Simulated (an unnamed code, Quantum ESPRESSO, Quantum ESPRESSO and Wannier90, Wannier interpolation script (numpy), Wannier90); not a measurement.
# Spin Hall response of I

Wanted: a Wannier model of I with spin–orbit coupling and its spin Hall conductivity.

Program: Quantum ESPRESSO and Wannier90. Level of theory: PBEsol, plane waves, spinors with spin–orbit coupling; Wannier interpolation. Results are calculated unless marked as measured.

### 1. Set-up

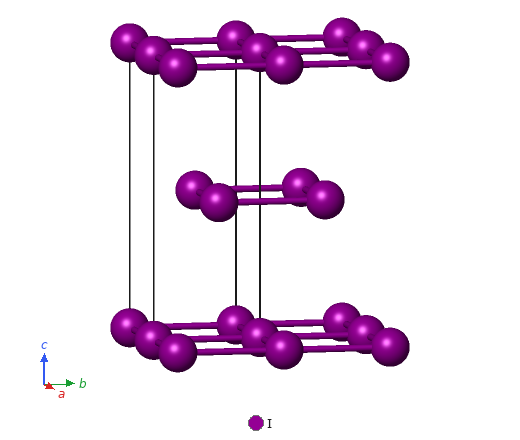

The cell as given, slightly off an axis (iodine purple). 2×2×1 cells are drawn. This picture shows the conventional cell, with its axes. Some periodic images of atoms are drawn too.

The cell is taken from the Materials Project. 

### 2. SCF on spinors

Without spin–orbit coupling the spin Hall conductivity of a non-magnetic crystal vanishes, so the run uses two-component states. It also sets the energy scale for the windows of the Wannier step.

scf.in

```
&control
  calculation = 'scf', prefix = 'w', outdir = './tmp', pseudo_dir = './pseudo'
/
&system
  ibrav = 0, nat = 1, ntyp = 1
  ecutwfc = 60
  occupations = 'smearing', smearing = 'mp', degauss = 0.009996
  nbnd = 11
  noncolin = .true., lspinorb = .true.
/
&electrons
  conv_thr = 1e-09, mixing_beta = 0.4, mixing_mode = 'TF', electron_maxstep = 100
/
CELL_PARAMETERS angstrom
 -1.61745600 1.61745600 4.26480800
 1.61745600 -1.61745600 4.26480800
 1.61745600 1.61745600 -4.26480800
ATOMIC_SPECIES
 I 1.0 I.upf
ATOMIC_POSITIONS crystal
 I 0.00000000 0.00000000 0.00000000
K_POINTS automatic
 9 9 9 0 0 0
```

The run is started by

```
OMP_NUM_THREADS=1 mpirun -n 2 pw.x -nk 2 -in scf.in > scf.out
```

What it wrote:

```text
[excerpt: banner, timings and solver notes left out]
Program PWSCF v.7.5 starts
     bravais-lattice index     =            0
     lattice parameter (alat)  =       9.1454  a.u.
     unit-cell volume          =     301.1765 (a.u.)^3
     number of atoms/cell      =            1
     number of atomic types    =            1
     number of electrons       =         7.00
     number of Kohn-Sham states=           11
     kinetic-energy cutoff     =      60.0000  Ry
     charge density cutoff     =     240.0000  Ry
     scf convergence threshold =      1.0E-09
     mixing beta               =       0.4000
     number of iterations used =            8  TF        mixing
     Exchange-correlation= PBESOL
                           (   1   4  10   8   0   0   0)
     Non magnetic calculation with spin-orbit
     celldm(1)=   9.145360  celldm(2)=   0.000000  celldm(3)=   0.000000
     celldm(4)=   0.000000  celldm(5)=   0.000000  celldm(6)=   0.000000
     crystal axes: (cart. coord. in units of alat)
               a(1) = (  -0.334219   0.334219   0.881247 )
               a(2) = (   0.334219  -0.334219   0.881247 )
               a(3) = (   0.334219   0.334219  -0.881247 )
     reciprocal axes: (cart. coord. in units 2 pi/alat)
               b(1) = ( -0.000000  1.496027  0.567378 )
               b(2) = (  1.496027 -0.000000  0.567378 )
               b(3) = (  1.496027  1.496027  0.000000 )
     PseudoPot. # 1 for I  read from file:
     ./pseudo/I.upf
     Pseudo is Norm-conserving + core correction, Zval =  7.0
     Generated using ONCVPSP code by D. R. Hamann
     atomic species   valence    mass     pseudopotential
     I                 7.00     1.00000     I ( 1.00)
     16 Sym. Ops., with inversion, found
   Cartesian axes
     site n.     atom                  positions (alat units)
         1        I      tau(   1) = (   0.0000000   0.0000000   0.0000000  )
     number of k points=    75  Methfessel-Paxton smearing, width (Ry)=  0.0100
                       cart. coord. in units 2pi/alat
        k(    1) = (   0.0000000   0.0000000   0.0000000), wk =   0.0013717
        k(    2) = (   0.1662252   0.1662252   0.0000000), wk =   0.0054870
        k(    3) = (   0.3324505   0.3324505   0.0000000), wk =   0.0054870
        k(    4) = (   0.4986757   0.4986757   0.0000000), wk =   0.0054870
        k(    5) = (   0.6649009   0.6649009   0.0000000), wk =   0.0054870
        k(    6) = (   0.1662252  -0.0000000   0.0630420), wk =   0.0109739
        k(    7) = (   0.3324505   0.1662252   0.0630420), wk =   0.0219479
        k(    8) = (   0.4986757   0.3324505   0.0630420), wk =   0.0219479
[... cut ...]
    10.1324  10.1325  10.1852
          k = 0.0000-0.1662 0.4413 (  2364 PWs)   bands (ev):
   -10.5740 -10.5740  -0.5644  -0.5644   2.4774   2.4774   3.9002   3.9002
    10.3652  10.3653  10.9912
          k =-0.0000 1.1636-0.0630 (  2364 PWs)   bands (ev):
   -10.2375 -10.2375  -0.3445  -0.3445   0.6922   0.6922   4.0668   4.0668
    10.7704  10.7740  10.8438
          k =-1.3298-0.1662-0.0630 (  2368 PWs)   bands (ev):
   -10.4457 -10.4457  -0.5322  -0.5322   2.3290   2.3290   3.0617   3.0617
    11.3518  11.3519  11.7223
          k =-0.0000 0.9974-0.0000 (  2364 PWs)   bands (ev):
    -9.8004  -9.8004  -1.1587  -1.1587   0.3688   0.3688   4.3918   4.3918
     9.7014   9.7014  11.4206
          k = 0.1662 1.1636-0.0000 (  2372 PWs)   bands (ev):
   -10.1165 -10.1165  -0.2516  -0.2516   0.7933   0.7933   3.0290   3.0290
    10.9575  10.9575  12.0157
          k = 0.0000-0.0000 0.5043 (  2348 PWs)   bands (ev):
   -10.6807 -10.6807  -0.7862  -0.7862   3.2209   3.2209   4.1177   4.1177
    10.0671  10.0671  10.3357
          k =-0.0000 1.3298 0.0000 (  2364 PWs)   bands (ev):
   -10.5595 -10.5595  -0.6904  -0.6904   2.4600   2.4600   3.8868   3.8868
    10.3292  10.3293  11.5335
     the Fermi energy is     3.0942 ev
!    total energy              =     -25.91420149 Ry
     estimated scf accuracy    <          5.8E-10 Ry
     smearing contrib. (-TS)   =      -0.00027651 Ry
     internal energy E=F+TS    =     -25.91392498 Ry
     The total energy is F=E-TS. E is the sum of the following terms:
     one-electron contribution =      -0.77057910 Ry
     hartree contribution      =       2.92350883 Ry
     xc contribution           =      -7.85440771 Ry
     ewald contribution        =     -20.21244700 Ry
     convergence has been achieved in   9 iterations
     XML data file, charge density, pseudopotentials, collected wavefunctions
     Called by init_run:
     Called by electrons:
     Called by c_bands:
     Called by *egterg:
     Called by h_psi:
                                        0.00s GPU  (    1646 calls)
     General routines
     Parallel routines
=------------------------------------------------------------------------------=
   JOB DONE.
=------------------------------------------------------------------------------=
=------------------------------------------------------------------------------=
   JOB DONE.
=------------------------------------------------------------------------------=
```

Wall time 2 min (2 MPI ranks of Arm Neoverse N1, shared host); 4 min of CPU time.

This step gave:

```
Fermi energy : 3.094 eV
```

The run, held to time reversal, converged; its Fermi energy lies at 3.09 eV on this program's zero.

### 3. States along a path

A path that lies mostly off the mesh serves as the test of the interpolation.

bands.in

```
&control
  calculation = 'bands', prefix = 'w', outdir = './tmp', pseudo_dir = './pseudo', verbosity = 'low'
/
&system
  ibrav = 0, nat = 1, ntyp = 1
  ecutwfc = 60
  occupations = 'smearing', smearing = 'mp', degauss = 0.009996
  nbnd = 11
  noncolin = .true., lspinorb = .true.
/
&electrons
  conv_thr = 1e-09, mixing_beta = 0.4, mixing_mode = 'TF', electron_maxstep = 100, diago_full_acc = .true.
/
CELL_PARAMETERS angstrom
 -1.61745600 1.61745600 4.26480800
 1.61745600 -1.61745600 4.26480800
 1.61745600 1.61745600 -4.26480800
ATOMIC_SPECIES
 I 1.0 I.upf
ATOMIC_POSITIONS crystal
 I 0.00000000 0.00000000 0.00000000
K_POINTS crystal_b
6
 0.00000000 0.00000000 0.00000000 10
 0.00000000 -0.00000000 0.50000000 10
 0.25000000 0.25000000 0.25000000 10
 0.00000000 0.50000000 -0.00000000 10
 0.00000000 0.00000000 0.00000000 10
 0.50000000 0.50000000 -0.50000000 10
```

The run is started by

```
OMP_NUM_THREADS=1 mpirun -n 2 pw.x -nk 2 -in bands.in > bands.out
```

What it wrote:

```text
[excerpt: banner, timings and solver notes left out]
[banner, memory and clock lines left out]
     bravais-lattice index     =            0
     lattice parameter (alat)  =       9.1454  a.u.
     unit-cell volume          =     301.1765 (a.u.)^3
     number of atoms/cell      =            1
     number of atomic types    =            1
     number of electrons       =         7.00
     number of Kohn-Sham states=           11
     kinetic-energy cutoff     =      60.0000  Ry
     charge density cutoff     =     240.0000  Ry
     Exchange-correlation= PBESOL
[...]
k =-0.0000-0.0000 0.4539 (  2364 PWs)   bands (ev):
   -10.6891 -10.6891  -0.7136  -0.7136   3.2290   3.2290   4.1251   4.1251
    10.0862  10.0862  10.3584
          k =-0.0000-0.0000 0.5106 (  2348 PWs)   bands (ev):
   -10.6800 -10.6800  -0.7925  -0.7925   3.2201   3.2201   4.1170   4.1170
    10.0655  10.0655  10.3334
          k = 0.0000 0.0000 0.5674 (  2340 PWs)   bands (ev):
   -10.6769 -10.6769  -0.8192  -0.8192   3.2171   3.2171   4.1143   4.1143
    10.0584  10.0584  10.3238
     XML data file, pseudopotentials, collected wavefunctions
                                        0.00s GPU  (    1151 calls)
                                        0.00s GPU  (    1151 calls)
```

Wall time 67 s (2 MPI ranks).

### 4. Non-self-consistent run

This interface needs every point of a uniform mesh, without symmetry, and many empty states for the outer window.

nscf.in

```
&control
  calculation = 'nscf', prefix = 'w', outdir = './tmp', pseudo_dir = './pseudo', verbosity = 'low'
/
&system
  ibrav = 0, nat = 1, ntyp = 1
  ecutwfc = 60
  occupations = 'smearing', smearing = 'mp', degauss = 0.009996
  nbnd = 14
  noncolin = .true., lspinorb = .true.
  nosym = .true., noinv = .true.
/
&electrons
  conv_thr = 1e-09, mixing_beta = 0.4, mixing_mode = 'TF', electron_maxstep = 100, diago_full_acc = .true.
/
CELL_PARAMETERS angstrom
 -1.61745600 1.61745600 4.26480800
 1.61745600 -1.61745600 4.26480800
 1.61745600 1.61745600 -4.26480800
ATOMIC_SPECIES
 I 1.0 I.upf
ATOMIC_POSITIONS crystal
 I 0.00000000 0.00000000 0.00000000
K_POINTS crystal
216
 0.0000000000 0.0000000000 0.0000000000 0.00462963
 0.0000000000 0.0000000000 0.1666666667 0.00462963
 0.0000000000 0.0000000000 0.3333333333 0.00462963
 ... (the rest of the uniform mesh)
```

The run is started by

```
OMP_NUM_THREADS=1 mpirun -n 2 pw.x -nk 2 -in nscf.in > nscf.out
```

What it wrote:

```text
[excerpt: banner, timings and solver notes left out]
[banner, memory and clock lines left out]
     bravais-lattice index     =            0
     lattice parameter (alat)  =       9.1454  a.u.
     unit-cell volume          =     301.1765 (a.u.)^3
     number of atoms/cell      =            1
     number of atomic types    =            1
     number of electrons       =         7.00
     number of Kohn-Sham states=           14
     kinetic-energy cutoff     =      60.0000  Ry
     charge density cutoff     =     240.0000  Ry
[...]
Dense  grid:    18843 G-vectors     FFT dimensions: (  45,  45,  45)
     The potential is recalculated from file :
     ./tmp/w.save/charge-density
     Starting wfcs are    8 randomized atomic wfcs +    6 random wfcs
     Band Structure Calculation
     End of band structure calculation
     Number of k-points >= 100: set verbosity='high' to print the bands.
     the Fermi energy is     2.6103 ev
     (compare with:     3.0942 eV, computed in scf)
     XML data file, pseudopotentials, collected wavefunctions
                                        0.00s GPU  (    4580 calls)
                                        0.00s GPU  (    4580 calls)
```

Wall time 6 min (2 MPI ranks).

### 5. The interface to Wannier90

Overlaps between neighbouring points give spreads and the position operator; the spin matrices serve the spin current.

pw2wan.in

```
&inputpp
  outdir = './tmp', prefix = 'w', seedname = 'w'
  write_mmn = .true., write_amn = .true., write_spn = .true., spn_formatted = .true.
/
```

The run is started by

```
OMP_NUM_THREADS=1 mpirun -n 2 pw2wannier90.x -in pw2wan.in > pw2wannier90.out
```

What it wrote:

```text
[excerpt: banner, timings and solver notes left out]
[banner, memory and clock lines left out]
     Reading nscf_save data
     ./tmp/w.save/
     IMPORTANT: XC functional enforced from input :
     Exchange-correlation= PBESOL
                           (   1   4  10   8   0   0   0)
     Any further DFT definition will be discarded
     Please, verify this is what you really want
     Reading collected, re-writing distributed wavefunctions
      Spin CASE ( non-collinear )
  Wannier mode is: standalone
  -----------------
  *** Reading nnkp
  -----------------
[...]
0.000000    0.000000    0.000000  1  1  1    1.000000
[... cut ...]
  *** Compute  A projections
  Number of local k points =      216
  AMN calculated
  ---------------
  *** Compute  M
  ---------------
  Number of local k points =      216
  MMN calculated
  ------------------
  *** Compute  Spin
  ------------------
  Number of local k points =      216
  SPIN calculated
  *** Orbital terms are not computed
  *** SHC terms are not computed
  ----------------
  *** Write bands
  ----------------
  *** Plot info is not printed
  *** Parity info is not printed
  ------------
  *** Stop pp
  ------------
     Internal routines:
     Internal routines:
```

Elapsed: 67 s, on 2 MPI ranks.

### 6. Wannier90

The subspace is chosen for smoothness across the zone with the frozen states kept; with no localisation steps the functions are the projections of the trial orbitals on that subspace.

w.win

```
num_wann = 8
num_bands = 14
dis_win_max = 10.47
dis_froz_max = 1.35
dis_num_iter = 100
dis_conv_tol = 1e-7
dis_mix_ratio = 0.8
num_iter = 0
conv_tol = 1e-6
conv_window = 4
num_print_cycles = 50
guiding_centres = true
spinors = true
spn_formatted = true
write_u_matrices = true
begin projections
f=0.000000,0.000000,0.000000:s;p
end projections
begin unit_cell_cart
ang
 -1.61745600 1.61745600 4.26480800
 1.61745600 -1.61745600 4.26480800
 1.61745600 1.61745600 -4.26480800
end unit_cell_cart
begin atoms_frac
I 0.00000000 0.00000000 0.00000000
end atoms_frac
mp_grid = 6 6 6
begin kpoints
 0.0000000000 0.0000000000 0.0000000000
 0.0000000000 0.0000000000 0.1666666667
 0.0000000000 0.0000000000 0.3333333333
 ... (the rest of the uniform mesh)
end kpoints
```

The run is started by

```
OMP_NUM_THREADS=1 mpirun -n 2 wannier90.x w > wannier90.out
```

What it wrote:

```text
[excerpt: banners, tables of k-points and intermediate centres left out]
                                    SYSTEM
                                    ------
                              Lattice Vectors (Ang)
                    a_1    -1.617456   1.617456   4.264808
                    a_2     1.617456  -1.617456   4.264808
                    a_3     1.617456   1.617456  -4.264808
                   Unit Cell Volume:      44.62975  (Ang^3)
                        Reciprocal-Space Vectors (Ang^-1)
                    b_1    -0.000000   1.942305   0.736632
                    b_2     1.942305  -0.000000   0.736632
                    b_3     1.942305   1.942305   0.000000
 *----------------------------------------------------------------------------*
 |   Site       Fractional Coordinate          Cartesian Coordinate (Ang)     |
 +----------------------------------------------------------------------------+
 | i    1   0.00000   0.00000   0.00000   |    0.00000   0.00000   0.00000    |
 *----------------------------------------------------------------------------*
                                ------------
                                K-POINT GRID
                                ------------
             Grid size =  6 x  6 x  6      Total points =  216
 *---------------------------------- MAIN ------------------------------------*
 |  Number of Wannier Functions               :                 8             |
 |  Number of Objective Wannier Functions     :                 8             |
 |  Number of input Bloch states              :                14             |
 |  Output verbosity (1=low, 5=high)          :                 1             |
[... cut ...]
   Number of target bands to extract:    8
                   Unitarised projection of Wannier functions
                   ------------------------------------------
   A_mn = <psi_m|g_n> --> S = A.A^+ --> U = S^-1/2.A
   In dis_project... done
   Using an inner window (linner = T)
   In dis_proj_froz... done
                   Extraction of optimally-connected subspace
                   ------------------------------------------
 +---------------------------------------------------------------------+<-- DIS
 |  Iter     Omega_I(i-1)      Omega_I(i)      Delta (frac.)    Time   |<-- DIS
 +---------------------------------------------------------------------+<-- DIS
[... further iterations ...]
             <<<      Delta < 1.000E-07  over  3 iterations     >>>
             <<< Disentanglement convergence criteria satisfied >>>
        Final Omega_I     9.28415307 (Ang^2)
 +----------------------------------------------------------------------------+
 Writing checkpoint file w.chk... done
 *------------------------------- WANNIERISE ---------------------------------*
[... further iterations ...]
 | Iter  Delta Spread     RMS Gradient      Spread (Ang^2)  |<-- CONV
 +--------------------------------------------------------------------+<-- CONV
 Initial State
      0     0.139E+02     0.0000000000       13.9409789667  <-- CONV
 Final State
  WF centre and spread    1  ( -0.000000, -0.000000, -0.000000 )     1.20559404
  WF centre and spread    2  (  0.000000,  0.000000,  0.000000 )     1.20559404
  WF centre and spread    3  (  0.000000, -0.000000, -0.000000 )     1.99337598
  WF centre and spread    4  ( -0.000000, -0.000000, -0.000000 )     1.99337598
  WF centre and spread    5  ( -0.000000,  0.000000,  0.000000 )     1.88575973
  WF centre and spread    6  (  0.000000,  0.000000, -0.000000 )     1.88575973
  WF centre and spread    7  ( -0.000000,  0.000000, -0.000000 )     1.88575973
  WF centre and spread    8  ( -0.000000,  0.000000,  0.000000 )     1.88575973
  Sum of centres and spreads ( -0.000000,  0.000000, -0.000000 )    13.94097897
         Spreads (Ang^2)       Omega I      =     9.284153071
        ================       Omega D      =     0.000452162
                               Omega OD     =     4.656373734
    Final Spread (Ang^2)       Omega Total  =    13.940978967
 Writing checkpoint file w.chk... done
 *---------------------------------------------------------------------------*
 |                               PLOTTING                                    |
 *---------------------------------------------------------------------------*
 All done: wannier90 exiting
```

Read from the output:

| Quantity | Value |
| --- | --- |
| gauge-invariant spread | 9.284 Å² |
| diagonal spread | 4.52e-4 Å² |
| off-diagonal spread | 4.656 Å² |
| total spread | 13.94 Å² |

(Continued in part 2 of 2.)

[Logs and program files are shortened in this print: banners, set-up blocks, solver, clock and traceback lines can be left out without a mark of their own.]

[Logs are printed without paths, hosts, clocks, repeated set-up lines and the standing remarks that a program may print on its own settings, such as how far it seeks lower states.]

[Hosts, paths, dates, database ids (printed as entryN), source tags and the programs' standing remarks are cut or masked in the printed files.]

[Where a cell is said to come from a database of computed structures, the database is the Materials Project.]

[Lattice constants of own cells that a recipe calls measured were typed without a cited source.]
